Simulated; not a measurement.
## Geometry relaxation, with input and output: TiO (part 1 of 2)

TiO (P-62m, 12 atoms in the cell), computed with DFT r2SCAN+U, scalar-relativistic, plane waves, PAW, Ueff = 4 eV on Ti d, no spin polarisation.

The structure derives from a Materials Project entry. It belongs to a series of runs on one base structure; here: 0 of 6 O sites taken by Te, cell and atoms relaxed. Figures and captions count atoms from 1; the log counts them from 0 in places.

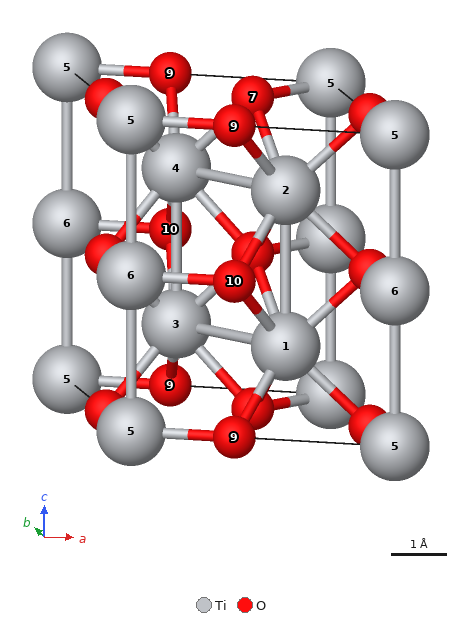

Fig. 1: The structure as given in the input (ball-and-stick view of the cell of the calculation, seen slightly off an axis; atoms are numbered from 1 in the order of the input). An atom can appear more than once, as a periodic image.

The input
```yaml
crystal:
  lattice:
    - [5.0272968665, 0.0, 0.0]
    - [-2.5136484332, 4.3537667987, 0.0]
    - [0.0, 0.0, 5.8081152049]
  atoms:
    - { symbol: Ti, position: [0.6666666667, 0.3333333333, 0.25] }
    - { symbol: Ti, position: [0.6666666667, 0.3333333333, 0.75] }
    - { symbol: Ti, position: [0.3333333333, 0.6666666667, 0.25] }
    - { symbol: Ti, position: [0.3333333333, 0.6666666667, 0.75] }
    - { symbol: Ti, position: [0.0, 0.0, 0.0] }
    - { symbol: Ti, position: [0.0, 0.0, 0.5] }
    - { symbol: O, position: [0.6088595042, 0.6088595042, 0.0] }
    - { symbol: O, position: [0.6088595042, 0.6088595042, 0.5] }
    - { symbol: O, position: [0.3911404958, 0.0, 0.0] }
    - { symbol: O, position: [0.3911404958, 0.0, 0.5] }
    - { symbol: O, position: [0.0, 0.3911404958, 0.0] }
    - { symbol: O, position: [0.0, 0.3911404958, 0.5] }
basis:
  ecutwfc: 500
kpoints:
  mp_grid: { grid: [6, 6, 6] }
hamiltonian:
  xc: r2scan
  hubbard: { sites: [{ species: Ti, l: d, u_eff: 4.0 }] }
scf:
  occupations: { method: gaussian, width: 0.1 }
output:
  forces: true
  stress: true
  eigenvalues: true
relax:
  adjacent_minimum: "off"
  f_tol: 0.015
  max_steps: 60
  cell: { stress_tol: 0.15 }
```

Machine: 2 threads of Arm Neoverse V1, 24 GiB of memory available, shared host.

Run as:
```bash
dft run input.yaml --threads 2 --pin off --max-ram 5120MiB --backend cpu --events-out ev --progress --plain --runs-dir out
```

The program's output
```
Ti: projections on atomic orbitals take those of the free atom [Ne] 3s2 3p6 3d2 4s2, of charge +0.00 (hamiltonian.pseudopotentials.projection_atoms); the dataset's partial waves leave at most 4.1e-7 of an orbital's norm unspanned inside its sphere
O: projections on atomic orbitals take those of the free atom [He] 2s2 2p4, of charge +0.00 (hamiltonian.pseudopotentials.projection_atoms); the dataset's partial waves leave at most 1.9e-8 of an orbital's norm unspanned inside its sphere
Engine: dft, aarch64-unknown-linux-gnu
Pseudopotentials: kind: paw
Pseudopotential: Ti, paw, valence charge 12, recommended cutoff 500 eV (meta_gga), Ti.paw
Pseudopotential: O, paw, valence charge 6, recommended cutoff 500 eV (meta_gga), O.paw
Functional definition: r2SCAN
  parameter k0 = 0.174
  parameter k1 = 0.065
  parameter a1 = 4.9479
  exchange = r2scan_x(k0 = k0, k1 = k1, a1 = a1)
  correlation = r2scan_c
Crystal: 12 atoms, lattice volume = 127.126 Å³
Basis set: ecut = 500 eV, 3159 PW (Γ), exchange–correlation on 160×160×180 points (64 copies of the dense FFT grid, shifted against one another)
Bands: 66, of which v1, the nominal top of the filled ones, is band 54 counted from 1 (53 counted from 0)
Symmetry: 24 space group operations
Space group: P-62m (ITA 189), of the structure as read, at distance tolerance 5.0e-5 Å
k-points: 28 of 216 (time reversal used)
Non-local potential: Ti, projectors of the file, l = 0: 3, l = 1: 2, l = 2: 3, l = 3: 1
Non-local potential: O, projectors of the file, l = 0: 2, l = 1: 2, l = 2: 1
PAW form: soft (Blöchl's): semilocal exchange-correlation on the pseudo side does not see the compensation charge
PAW frozen core: Ti, regenerated for the run's functional (the file was generated under x = pbe(κ = 0.804, μ = 0.2195149727645171), c = pbe(β = 0.06672455060314922))
PAW frozen core: O, regenerated for the run's functional (the file was generated under x = pbe(κ = 0.804, μ = 0.2195149727645171), c = pbe(β = 0.06672455060314922))
PAW one-centre angular grid: Ti, 590 points (default); XC on 160 Gauss nodes
PAW one-centre angular grid: O, 302 points (default); XC on 160 Gauss nodes
Initial density: superposition of atomic densities (chi_scale 0.1, normalization cell, long waves of neutral atoms under a Hubbard term (reshape's long-wave potential 0.02 eV rms, cloud 2.26 Å wide))
Initial wavefunctions: pseudopotential atomic-orbital guess
Functional: x = r2scan, c = r2scan; τ floored in thin density (d = 2e-4 eV/Å³)
SCF iter   1: F=—  HF=-18430.593648 eV  |F-HF|=—  |Δ(HF+E_count)|=         —  Δρ=7.18e-2  dr2=1.19e1  dr2_τ=5.82e-1  ethr=3.10e-3  ⟨swp⟩=5.5  Hψ=7061  notcnv=0
preconditioner: auto → Kerker (q_TF=auto, 2.655 Å⁻¹)  [metal: Δε(μ)=0.034 eV  Ē_g=10.442 eV  σ=0.100 eV  W_gap=0.19  n_scr=40 (ndim 8)  ℏωp=25.5 eV  f_vac=0.000  D(μ)=1.89/eV (n_scr^D=8)]
SCF iter   2: F=—  HF=-18432.137559 eV  |F-HF|=—  |Δ(HF+E_count)|=    1.54e0  Δρ=4.72e-2  dr2=2.37e0  dr2_τ=3.59e-1  ethr=3.10e-3  ⟨swp⟩=3.7  Hψ=3183  notcnv=0  defer=121
SCF iter   3: F=—  HF=-18432.685423 eV  |F-HF|=—  |Δ(HF+E_count)|=   5.48e-1  Δρ=2.36e-2  dr2=5.22e-1  dr2_τ=2.76e-2  ethr=2.20e-3  ⟨swp⟩=3.0  Hψ=2941  notcnv=0  defer=130
SCF iter   4: F=—  HF=-18433.193315 eV  |F-HF|=—  |Δ(HF+E_count)|=   5.08e-1  Δρ=1.13e-2  dr2=1.38e-1  dr2_τ=1.53e-2  ethr=4.84e-4  ⟨swp⟩=3.2  Hψ=3743  notcnv=0  defer=149
SCF iter   5: F=—  HF=-18433.203680 eV  |F-HF|=—  |Δ(HF+E_count)|=   1.04e-2  Δρ=5.13e-3  dr2=2.15e-2  dr2_τ=2.86e-3  ethr=1.28e-4  ⟨swp⟩=2.1  Hψ=2901  notcnv=0  defer=152
SCF iter   6: F=—  HF=-18433.215487 eV  |F-HF|=—  |Δ(HF+E_count)|=   1.18e-2  Δρ=1.85e-3  dr2=3.69e-3  dr2_τ=1.86e-4  ethr=2.00e-5  ⟨swp⟩=2.9  Hψ=3367  notcnv=0  defer=151
SCF iter   7: F=—  HF=-18433.216362 eV  |F-HF|=—  |Δ(HF+E_count)|=   8.75e-4  Δρ=6.14e-4  dr2=8.28e-4  dr2_τ=2.21e-5  ethr=3.41e-6  ⟨swp⟩=2.1  Hψ=2555  notcnv=0  defer=150
SCF iter   8: F=—  HF=-18433.216365 eV  |F-HF|=—  |Δ(HF+E_count)|=   3.10e-6  Δρ=1.98e-4  dr2=4.03e-5  dr2_τ=3.88e-6  ethr=7.67e-7  ⟨swp⟩=2.0  Hψ=2340  notcnv=0  defer=150
SCF iter   9: F=—  HF=-18433.216476 eV  |F-HF|=—  |Δ(HF+E_count)|=   1.11e-4  Δρ=3.56e-5  dr2=1.53e-6  dr2_τ=5.51e-8  ethr=3.73e-8  ⟨swp⟩=2.0  Hψ=2483  notcnv=0  defer=151
SCF iter  10: F=-18433.216477 eV  HF=-18433.216477 eV  |F-HF|=4.32e-8  |Δ(HF+E_count)|=   6.89e-7  Δρ=1.06e-5  dr2=9.70e-8  dr2_τ=4.27e-9  ethr=9.26e-11  ⟨swp⟩=12.3  Hψ=9441  notcnv=0
SCF 1 converged in 10 iterations: F = -18433.216477 eV  dr2 = 9.70e-8
  greatest PAW one-centre occupation: 1.002 electrons in one spin orbital (limit 2), on the Ti atom at site 1 (counted from 0), in its partial waves of l = 1
relax step   1: F+E_penalty+E_count = -18433.21647674 eV  Δ(F+E_penalty+E_count) = +0.000e0 eV  max|allowed force component| = 6.333e-3 eV/Å  Δτ_max = 0.0000 Å  P = +0.032 GPa  Ω = 127.126 Å³  (10 SCF iters, dr2 threshold 1.00e-7 eV, accepted)
Crystal: 12 atoms, lattice volume = 127.115 Å³
Basis set: ecut = 500 eV, 3147 PW (Γ), exchange–correlation on 160×160×180 points (64 copies of the dense FFT grid, shifted against one another)
Initial density: handed on by an earlier stage of this run
Initial wavefunctions: those handed on with the density
iter 1 solved again at ethr=1.52e-7 eV; its pass at ethr=3.10e-3 eV (dr2=1.64e-4 eV) is discarded
SCF iter   1: F=—  HF=-18433.216487 eV  |F-HF|=—  |Δ(HF+E_count)|=         —  Δρ=3.51e-4  dr2=1.74e-4  dr2_τ=5.99e-4  ethr=1.52e-7  ⟨swp⟩=2.6  Hψ=8195  notcnv=0
preconditioner: auto → Resta (q_TF=auto, 2.655 Å⁻¹)  ε∞=6.9  [insulator: Δε(μ)=0.158 eV  Ē_g=10.489 eV  σ=0.100 eV  W_gap=0.74  n_scr=40 (ndim 8)  ℏωp=25.5 eV  f_vac=0.000  D(μ)=0.88/eV (n_scr^D=2)  ε∞_Penn≈6.9]
SCF iter   2: F=—  HF=-18433.216648 eV  |F-HF|=—  |Δ(HF+E_count)|=   1.61e-4  Δρ=2.30e-4  dr2=8.57e-5  dr2_τ=7.11e-6  ethr=1.52e-7  ⟨swp⟩=2.5  Hψ=3089  notcnv=0
SCF iter   3: F=—  HF=-18433.216646 eV  |F-HF|=—  |Δ(HF+E_count)|=   1.40e-6  Δρ=1.24e-4  dr2=1.87e-5  dr2_τ=9.85e-7  ethr=7.93e-8  ⟨swp⟩=2.0  Hψ=2052  notcnv=0
SCF iter   4: F=—  HF=-18433.216649 eV  |F-HF|=—  |Δ(HF+E_count)|=   2.66e-6  Δρ=6.87e-5  dr2=5.46e-6  dr2_τ=3.73e-7  ethr=1.74e-8  ⟨swp⟩=2.0  Hψ=2438  notcnv=0
SCF iter   5: F=—  HF=-18433.216650 eV  |F-HF|=—  |Δ(HF+E_count)|=   4.18e-7  Δρ=2.04e-5  dr2=5.79e-7  dr2_τ=1.85e-8  ethr=5.06e-9  ⟨swp⟩=2.0  Hψ=2483  notcnv=0
SCF iter   6: F=-18433.216650 eV  HF=-18433.216650 eV  |F-HF|=1.60e-8  |Δ(HF+E_count)|=   7.92e-8  Δρ=5.57e-6  dr2=1.59e-8  dr2_τ=2.98e-9  ethr=1.97e-10  ⟨swp⟩=5.5  Hψ=6128  notcnv=0
SCF 2 converged in 6 iterations: F = -18433.216650 eV  dr2 = 1.59e-8
  greatest PAW one-centre occupation: 1.002 electrons in one spin orbital (limit 2), on the Ti atom at site 3 (counted from 0), in its partial waves of l = 1
relax step   2: F+E_penalty+E_count = -18433.21664965 eV  Δ(F+E_penalty+E_count) = -1.729e-4 eV  max|allowed force component| = 5.512e-3 eV/Å  Δτ_max = 0.0013 Å  P = +0.016 GPa  Ω = 127.115 Å³  energy of the carried Pulay correction = +6.532e-6 eV  (6 SCF iters, dr2 threshold 2.12e-7 eV, accepted)
Initial wavefunctions: pseudopotential atomic-orbital guess (no wavefunctions were taken with the density)
iter 1 solved again at ethr=4.61e-7 eV; its pass at ethr=3.10e-3 eV (dr2=4.98e-4 eV) is discarded
SCF iter   1: F=—  HF=-18433.216551 eV  |F-HF|=—  |Δ(HF+E_count)|=         —  Δρ=9.51e-6  dr2=3.69e-8  dr2_τ=4.13e-8  ethr=4.61e-7  ⟨swp⟩=3.9  Hψ=11327  notcnv=0
eigensolver tolerance schedule: the retry pair's looser diagonalisation over-reported the residual by 13492.15 of it (diagonalisation noise at an unbounded share of the residual, at the tolerance the schedule requests for it); recorded, not acted on — ethr = c·dr2/N_el stays at c = 1.0e-1
preconditioner: auto → Resta (q_TF=auto, 2.655 Å⁻¹)  ε∞=6.9  [insulator: Δε(μ)=0.156 eV  Ē_g=10.487 eV  σ=0.100 eV  W_gap=0.73  n_scr=40 (ndim 8)  ℏωp=25.5 eV  f_vac=0.000  D(μ)=0.88/eV (n_scr^D=2)  ε∞_Penn≈6.9]
SCF iter   2: F=—  HF=-18433.216663 eV  |F-HF|=—  |Δ(HF+E_count)|=   1.11e-4  Δρ=7.31e-6  dr2=7.86e-8  dr2_τ=5.23e-9  ethr=3.42e-11  ⟨swp⟩=3.6  Hψ=3904  notcnv=0
SCF iter   3: F=—  HF=-18433.216663 eV  |F-HF|=—  |Δ(HF+E_count)|=   2.20e-9  Δρ=3.64e-6  dr2=4.54e-9  dr2_τ=1.60e-9  ethr=3.42e-11  ⟨swp⟩=2.0  Hψ=2431  notcnv=0
SCF iter   4: F=—  HF=-18433.216663 eV  |F-HF|=—  |Δ(HF+E_count)|=   5.14e-9  Δρ=1.52e-6  dr2=2.46e-9  dr2_τ=2.52e-10  ethr=4.20e-12  ⟨swp⟩=2.0  Hψ=2524  notcnv=0
SCF iter   5: F=-18433.216663 eV  HF=-18433.216663 eV  |F-HF|=6.37e-10  |Δ(HF+E_count)|=  7.89e-10  Δρ=7.47e-7  dr2=9.55e-10  dr2_τ=3.35e-11  ethr=1.00e-12  ⟨swp⟩=5.2  Hψ=6652  notcnv=0
SCF 3 converged in 5 iterations: F = -18433.216663 eV  dr2 = 9.55e-10
relax step   3: F+E_penalty+E_count = -18433.21666280 eV  Δ(F+E_penalty+E_count) = -1.316e-5 eV  max|allowed force component| = 5.520e-3 eV/Å  Δτ_max = 0.0000 Å  P = +0.016 GPa  Ω = 127.115 Å³  stress off target by 4.37e-2 GPa  SCF on the basis re-selected at this cell (its energy is not comparable with the rows above)  (5 SCF iters)
```

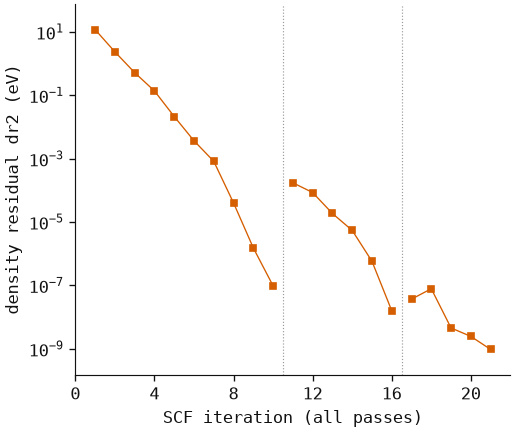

Fig. 2: Convergence of the self-consistent field: density residual dr2 against the SCF iteration. The dotted lines part the SCF passes of the relaxation: geometry steps, rejected trials and re-solves on a re-selected basis. The passes take 10, 6 and 5 iterations.

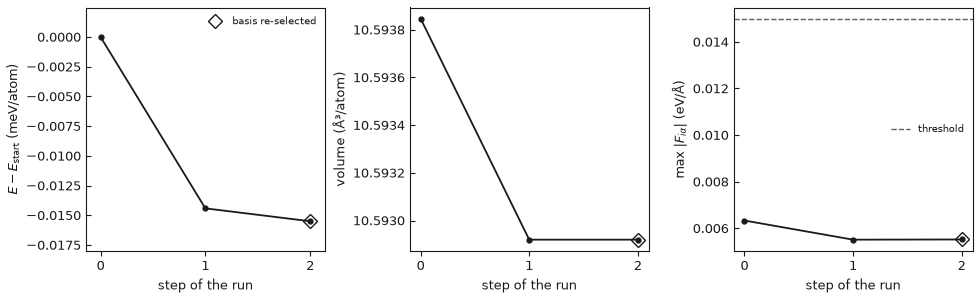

Fig. 3: Progress of the relaxation, step by step (the first geometry is step 0 here and step 1 in the log). The energy falls by next to nothing (0.0 meV per atom) in 1 geometry step. Largest force component: 0.0063 eV/Å at the start, 0.0055 eV/Å at the end. Pressure: 0.03 GPa at the start and 0.02 GPa at the end. The atoms keep their places relative to the cell (all moves are under 0.005 Å). The space group stays P-62m (No. 189). A last SCF at the same geometry on a re-selected plane-wave basis shifts the energy by next to nothing (0.0 meV per atom).

```
basis re-selected at this cell: Δ(F+E_penalty+E_count) = -1.316e-5 eV, ΔP = -0.000 GPa vs the last step (what re-selecting the basis moved, of the pressure what is left beyond the Pulay correction that the steps carried, after the strain that the cell walked since its last selection, with what the two solves' SCF thresholds leave and, on support functions, any second-order correction that the steps lacked; it is no measure of the basis error at this ecutwfc). This SCF's stress stands 4.37e-2 GPa from its target on what of the cell is left free (relax.cell.stress_tol is 1.50e-1 GPa) and its largest allowed force component is 5.52e-3 eV/Å (relax.f_tol is 1.50e-2 eV/Å): within both
SCF converged after 5 iterations
Free energy (F): -18433.216663 eV
Harris-Foulkes:  -18433.216663 eV  (|F-HF|=6.37e-10)
Internal energy: -18433.212248 eV  (E = F + TS)
E sigma→0 (E₀):  -18433.214456 eV
Entropy (-TS):   -0.004415 eV (-0.368 meV/atom)
Fermi energy:    15.902550 eV
```

Cost: the r2SCAN+U cell relaxation behind this (12 atoms in its input) took 91 s (wall time) on 2 threads of Arm Neoverse V1. The machine was shared, so the time is rough. The program was a development build.
